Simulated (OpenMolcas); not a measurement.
**Au⁶⁺ among point charges: CASSCF and CASPT2 levels and susceptibility**

How does a field of 2 point charges split the states of Au⁶⁺, and what χT follows?

The numbers are computed with OpenMolcas 26.06 (state-averaged CASSCF and CASPT2, spin-orbit coupling by RASSI with atomic mean-field integrals), except any that are marked as measured or tabulated.

## Step 1: What is computed

```
Species                           : Au⁶⁺ (gold, Z = 79, 73 electrons)
Basis                             : ANO-RCC-VDZP [7s6p4d2f], 59 functions
Scalar Hamiltonian                : DKH2, point nucleus
Inactive shells                   : 1s 2s 2p 3s 3p 3d 4s 4p 4d 4f 5s 5p
Active space                      : 5 electrons in 5 orbitals (5d)
Some configurations of this space : 5d⁵
Orbitals                          : optimised for each spin and parity, averaged over all roots
```

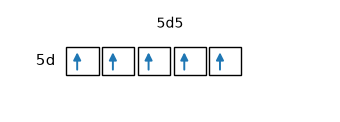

Outer shells as boxes.

The ion sits among 2 point charges of -1 e arranged as a linear pair (D∞h), 2.03 Å from the ion.

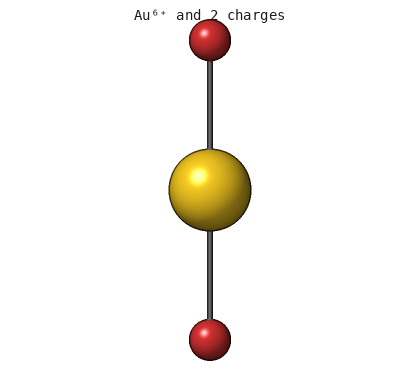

The ion and the point charges (red).

The work runs as a chain of OpenMolcas steps in one folder; each step below is one input file. Labels, J, g values, rates, χT and fits are worked out afterwards by a script from the matrices that RASSI stores. The input lists half of the charges; inversion (Group=XYZ) makes the rest.

## Step 2: Basis and integrals

The input, a.inp:

```
&GATEWAY
Coord
1

Au 0.0 0.0 0.0
Basis=ANO-RCC-VDZP
Group=XYZ
NoMove
AngMom=0.0 0.0 0.0
AMFI
XField
1 Angstrom 0
0.000000 0.000000 2.030000 -1.000000
&SEWARD
```

Launch:

```sh
$ OMP_NUM_THREADS=1 MOLCAS_MEM=1689 MOLCAS_PROJECT=a pymolcas a.inp > a.log
```

The log of the run:

```text
Basis set label: AU.ANO-RCC...7S6P4D2F.

      Electronic valence basis set:
      ------------------
      Associated Effective Charge  79.000000 au
      Associated Actual Charge     79.000000 au
      Nuclear Model: Point charge

      Shell  nPrim  nBasis  Cartesian Spherical Contaminant
         s      24       7        X
         p      21       6        X
         d      15       4                 X
         f      11       2                 X
                  Relativistic Douglas-Kroll-Hess integrals:
                    - DKH order of Hamiltonian: 2
                    - DKH order of Properties : 0
                  Atomic mean-field integrals
```

## Step 3: Reference wave functions, sextets of even parity, 1 root

The input, a.inp:

```
&RASSCF
FileOrb=start.orb
Symmetry=1
Spin=6
nActEl=5 0 0
Inactive=15 19
Ras2=5 0
CIRoot=1 1 1
SDav=1
CIMx=300
Iter=120 100
PrWF=0.3
OrbListing=Nothing
MaxOrb=0
>>> COPY $Project.JobIph JOB001
```

Launch:

```sh
$ OMP_NUM_THREADS=1 MOLCAS_MEM=1689 MOLCAS_PROJECT=a pymolcas a.inp > a.log
```

start.orb holds the contracted functions of the basis, ordered by shell, or the orbitals of the step before.

The log of the run:

```text
Wave function specifications:
      -----------------------------

      Number of closed shell electrons          68
      Number of electrons in active shells       5
      Max number of holes in RAS1 space          0
      Max nr of electrons in RAS3 space          0
      Number of inactive orbitals               34
      Number of active orbitals                  5
      Number of secondary orbitals              20
      Spin quantum number                      2.5
      State symmetry                             1
Orbital specifications:
      -----------------------

      Symmetry species                           1   2
                                                ag  au
      Frozen orbitals                            0   0
      Inactive orbitals                         15  19
      Active orbitals                            5   0
      RAS1 orbitals                              0   0
      RAS2 orbitals                              5   0
      RAS3 orbitals                              0   0
      Secondary orbitals                         7  13
      Deleted orbitals                           0   0
      Number of basis functions                 27  32
      Number of CSFs                             1
      Number of root(s) required                 1
      Iter CI   SX   CI       RASSCF       Energy    max ROT     max BLB   max BLB  Level Ln srch  Step   QN
          iter iter root      energy       change     param      element    value   shift minimum  type update
 Nr of preliminary CI iterations:   1
      Total energies have been shifted. Add               -18000.00 au
        1   1    8    1  -987.06469292    0.00E+00   2.33E-01*  18  25 1  6.76E-01*  0.00   0.00    SX    NO
        2   1    7    1  -988.04414036   -9.79E-01*  3.82E-02   16  32 2 -1.27E-01*  0.00   0.00    SX    NO
        3   1    6    1  -988.07281199   -2.87E-02*  1.04E-03    8  24 2  1.23E-02*  0.00   0.00    SX    NO
        4   1    6    1  -988.07289288   -8.09E-05*  2.07E-04   17  23 2  1.69E-03*  0.00   0.00    SX    NO
        5   1    5    1  -988.07289476   -1.88E-06*  7.45E-05   16  32 2  3.51E-04*  0.00   0.80    QN   YES
        6   1    4    1  -988.07289492   -1.58E-07*  1.86E-06   17  20 2 -1.38E-05   0.00   1.01    QN   YES
        7   1    2    1  -988.07289492   -1.49E-10   2.09E-07   17  20 2 -1.46E-06   0.00   2.50    QN   YES
      Convergence after  7 iterations
        8   1    2    1  -988.07289492    1.46E-11   2.09E-07   19  25 2 -6.71E-08   0.00   2.50    QN   YES
      Natural orbitals and occupation numbers for root  1
      sym 1:   1.000000   1.000000   1.000000   1.000000   1.000000
::    RASSCF root number  1 Total energy: -18988.07289492
```

## Step 4: Reference wave functions, quartets of even parity, 24 roots

The input, a.inp:

```
&RASSCF
FileOrb=start.orb
Symmetry=1
Spin=4
nActEl=5 0 0
Inactive=15 19
Ras2=5 0
CIRoot=24 24 1
SDav=24
CIMx=300
Iter=120 100
PrWF=0.3
OrbListing=Nothing
MaxOrb=0
>>> COPY $Project.JobIph JOB002
```

The log of the run, cut to the lines that bear on the results:

```text
[...]
      Number of active orbitals                  5
[...]
      Spin quantum number                      1.5
[...]
      Active orbitals                            5   0
[...]
      Number of CSFs                            24
      Number of root(s) required                24
[...]
      Convergence after  7 iterations
[...]
      Natural orbitals and occupation numbers for root  1
      sym 1:   1.454263   1.000000   0.545737   1.000000   1.000000
      Natural orbitals and occupation numbers for root  2
      sym 1:   1.000000   1.000000   0.545737   1.000000   1.454263
      Natural orbitals and occupation numbers for root  3
      sym 1:   1.226611   0.773389   1.000000   0.773389   1.226611
::    RASSCF root number  1 Total energy: -18987.93497349
::    RASSCF root number  2 Total energy: -18987.93497349
::    RASSCF root number  3 Total energy: -18987.93252622
[...]
::    RASSCF root number 21 Total energy: -18987.82503020
::    RASSCF root number 22 Total energy: -18987.82503020
::    RASSCF root number 23 Total energy: -18987.81420092
::    RASSCF root number 24 Total energy: -18987.81420092
```

## Step 5: CASSCF: doublets of even parity, 75 roots

The input, a.inp:

```
&RASSCF
FileOrb=start.orb
Symmetry=1
Spin=2
nActEl=5 0 0
Inactive=15 19
Ras2=5 0
CIRoot=75 75 1
SDav=75
CIMx=300
Iter=120 100
PrWF=0.3
OrbListing=Nothing
MaxOrb=0
>>> COPY $Project.JobIph JOB003
```

Launch:

```sh
$ OMP_NUM_THREADS=1 MOLCAS_MEM=1689 MOLCAS_PROJECT=a pymolcas a.inp > a.log
```

The log of the run, cut to the lines that bear on the results:

```text
[...]
      Number of active orbitals                  5
[...]
      Spin quantum number                      0.5
[...]
      Active orbitals                            5   0
[...]
      Number of CSFs                            75
      Number of root(s) required                75
[...]
      Convergence after  6 iterations
[...]
      Natural orbitals and occupation numbers for root  1
      sym 1:   1.149123   0.912545   0.876664   0.912545   1.149123
      Natural orbitals and occupation numbers for root  2
      sym 1:   1.131487   1.033325   0.838507   0.864789   1.131893
      Natural orbitals and occupation numbers for root  3
      sym 1:   1.131487   0.864789   0.838507   1.033325   1.131893
::    RASSCF root number  1 Total energy: -18987.86738623
::    RASSCF root number  2 Total energy: -18987.86722511
::    RASSCF root number  3 Total energy: -18987.86722511
[...]
::    RASSCF root number 27 Total energy: -18987.83363103
::    RASSCF root number 28 Total energy: -18987.82976576
::    RASSCF root number 29 Total energy: -18987.82976576
::    RASSCF root number 30 Total energy: -18987.82465190
```

## Step 6: RASSI: spin-orbit coupling between the states

The input, a.inp:

```
&RASSI
NrOfJobIphs=3 1 24 75
1
1 2 3 4 5 6 7 8 9 10 11 12 13 14 15 16 17 18 19 20 21 22 23 24
1 2 3 4 5 6 7 8 9 10 11 12 13 14 15 16 17 18 19 20 21 22 23 24 25 26 27
28 29 30 31 32 33 34 35 36 37 38 39 40 41 42 43 44 45 46 47 48 49 50 51
52 53 54 55 56 57 58 59 60 61 62 63 64 65 66 67 68 69 70 71 72 73 74 75
IphNames
JOB001
JOB002
JOB003
EJob
SpinOrbit
DIPRint=1.0
SOCoupling=1000.0
Subsets=2
Property=9
'ANGMOM' 1 'ANGMOM' 2 'ANGMOM' 3 'MLTPL  1' 1 'MLTPL  1' 2 'MLTPL  1' 3
'AMFI' 1 'AMFI' 2 'AMFI' 3
SOProperty=3
'ANGMOM' 1 'ANGMOM' 2 'ANGMOM' 3
```

The log of the run, cut to the lines that bear on the results:

```text
SPIN-FREE ENERGIES:
  (Shifted by EMIN (a.u.) =     -18988.0728949192)
 SF State       Relative EMIN(au)   Rel lowest level(eV)    D:o, cm**(-1)      L_eff
     1             0.0000000000        0.0000000000              0.0000         0.0
     2             0.1379214342        3.7530334176          30270.2559         3.8
     3             0.1379214342        3.7530334176          30270.2559         3.8
     4             0.1403687009        3.8196269365          30807.3689         4.0
     5             0.1403687009        3.8196269365          30807.3689         4.0
     6             0.1426729791        3.8823295406          31313.0995         3.9
     7             0.1426729791        3.8823295406          31313.0995         3.9
     8             0.1458851797        3.9697379719          32018.0960         4.0
     9             0.1464930372        3.9862786171          32151.5053         4.0
    10             0.1464930372        3.9862786171          32151.5053         4.0
[...]
Eigenvalues of complex Hamiltonian:
   -----------------------------------
  (Shifted by EMIN (a.u.) =     -18988.0728949192)
 SO State       Relative EMIN(au)   Rel lowest level(eV)    D:o, cm**(-1)     J-value
     1            -0.0364458350        0.0000000000              0.0000         1.2
     2            -0.0364458350        0.0000000000              0.0000         1.2
     3            -0.0341692084        0.0619501650            499.6618         2.1
     4            -0.0341692084        0.0619501650            499.6618         2.1
     5            -0.0329859864        0.0941472755            759.3490         2.5
     6            -0.0329859864        0.0941472755            759.3490         2.5
     7             0.0515306258        2.3939614539          19308.6013         1.2
     8             0.0515306258        2.3939614539          19308.6013         1.2
     9             0.0659698876        2.7868737832          22477.6529         2.1
    10             0.0659698876        2.7868737832          22477.6529         2.1
    11             0.0772207501        3.0930253498          24946.9319         2.5
[...]
```

Time for these steps: 25 s (1 thread of Arm Neoverse V1, shared host).

States without spin-orbit coupling:

```tsv
state	degeneracy	E (cm-1)	free-ion L (%)
6Sigma	1	0	S (100)
4Delta	2	30270	G (86)
4Phi	2	30807	G (95)
4Pi	2	31313	G (95)
4Sigma	1	32018	G (100)
4Gamma	2	32152	G (100)
4Pi	2	34190	P (55)
4Delta	2	37186	D (84)
4Sigma	1	37658	P (100)
4Sigma	1	39598	D (100)
4Pi	2	42400	D (53)
2Sigma	1	45104	I (97)
2Pi	2	45139	I (97)
2Gamma	2	45218	I (90)
2H	2	45243	I (93)
2Delta	2	45263	I (97)
2Phi	2	45391	I (96)
2I	2	46168	I (100)
2Pi	2	50452	D (64)
2Delta	2	50577	D (54)
2Sigma	1	51134	F (84)
2Sigma	1	51669	D (98)
2Phi	2	51854	F (95)
2Gamma	2	52027	G (54)
```

With spin-orbit coupling:

```json
{"E (cm-1)": "0.0", "Degeneracy": "2", "2S+1": "6", "g": "0.00 0.00 9.42"}
{"E (cm-1)": "499.7", "Degeneracy": "2", "2S+1": "6", "g": "0.00 0.00 5.71"}
{"E (cm-1)": "759.3", "Degeneracy": "2", "2S+1": "6", "g": "1.91 5.74 5.74"}
{"E (cm-1)": "19309", "Degeneracy": "2", "2S+1": "4", "g": "0.00 0.00 5.81"}
{"E (cm-1)": "22478", "Degeneracy": "2", "2S+1": "4", "g": "0.00 0.00 3.43"}
{"E (cm-1)": "24947", "Degeneracy": "2", "2S+1": "4", "g": "1.18 2.93 2.93"}
{"E (cm-1)": "27262", "Degeneracy": "2", "2S+1": "4", "g": "0.00 0.00 8.92"}
{"E (cm-1)": "28569", "Degeneracy": "2", "2S+1": "4", "g": "0.00 0.00 3.07"}
{"E (cm-1)": "30094", "Degeneracy": "2", "2S+1": "4", "g": "0.00 0.00 5.77"}
{"E (cm-1)": "30543", "Degeneracy": "2", "2S+1": "4", "g": "0.00 0.00 11.37"}
{"E (cm-1)": "31230", "Degeneracy": "2", "2S+1": "4", "g": "0.00 0.00 8.65"}
{"E (cm-1)": "31561", "Degeneracy": "2", "2S+1": "4", "g": "0.61 3.90 3.90"}
{"E (cm-1)": "31640", "Degeneracy": "2", "2S+1": "4", "g": "0.00 0.00 6.43"}
{"E (cm-1)": "32403", "Degeneracy": "2", "2S+1": "4", "g": "0.00 0.00 4.23"}
{"E (cm-1)": "32511", "Degeneracy": "2", "2S+1": "4", "g": "1.15 5.99 5.99"}
{"E (cm-1)": "32785", "Degeneracy": "2", "2S+1": "4", "g": "0.00 0.00 3.09"}
{"E (cm-1)": "32835", "Degeneracy": "2", "2S+1": "4", "g": "0.00 0.00 13.20"}
{"E (cm-1)": "33543", "Degeneracy": "2", "2S+1": "4", "g": "0.81 2.24 2.24"}
{"E (cm-1)": "33876", "Degeneracy": "2", "2S+1": "4", "g": "0.00 0.00 5.90"}
{"E (cm-1)": "34854", "Degeneracy": "2", "2S+1": "4", "g": "0.00 0.00 3.41"}
{"E (cm-1)": "34957", "Degeneracy": "2", "2S+1": "4", "g": "0.95 1.68 1.68"}
{"E (cm-1)": "35050", "Degeneracy": "2", "2S+1": "4", "g": "0.00 0.00 9.94"}
{"E (cm-1)": "35300", "Degeneracy": "2", "2S+1": "4", "g": "0.00 0.00 4.26"}
{"E (cm-1)": "35460", "Degeneracy": "2", "2S+1": "4", "g": "0.00 0.00 6.69"}
```

The table of states holds 24 of 58 computed; the rest, higher up, is left out. Principal g values are given for doublets only; a zero marks a field direction without first-order Zeeman splitting.

Powder χT (cm³ K/mol): 2.78 at 2 K, 2.79 at 5 K, 2.80 at 10 K, 2.83 at 20 K, 2.93 at 50 K, 3.08 at 100 K, 3.23 at 150 K, 3.36 at 200 K, 3.46 at 250 K, 3.55 at 300 K.

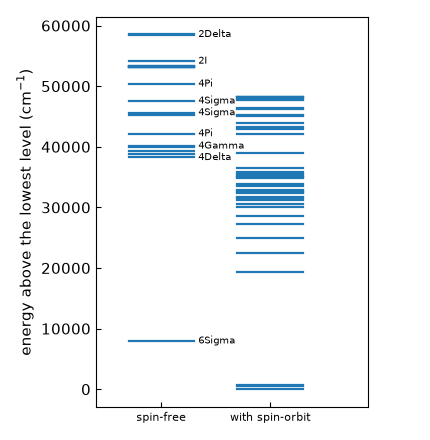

The states in the field without (left) and with (right) spin-orbit coupling.

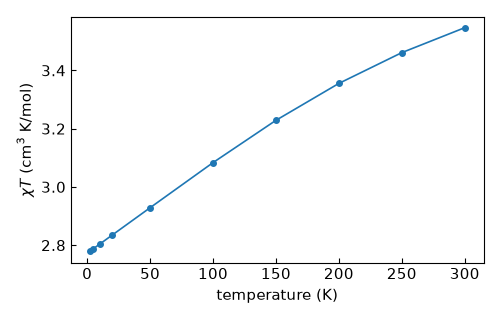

χT against temperature.

Orbitals of the lowest block (energies include the constant potential of the surroundings):

```tsv
shell	space	energy (hartree)	mean occupation	⟨r²⟩ (bohr²)
1s	inactive	-2978.7429	2.000	0.000362
2s	inactive	-533.8635	2.000	0.00591
2p	inactive	-464.3776	6.000	0.00497
3s	inactive	-130.6472	2.000	0.0385
3p	inactive	-110.0175	6.000	0.0394
3d	inactive	-86.8041	10.000	0.0329
4s	inactive	-31.8566	2.000	0.187
4p	inactive	-24.9327	6.000	0.212
4d	inactive	-16.2127	10.000	0.242
4f	inactive	-6.5515	14.000	0.293
5s	inactive	-7.3321	2.000	0.974
5p	inactive	-5.3113	6.000	1.22
5d	RAS2		5.000	1.90
```

(Continued in part 2 of 2.)
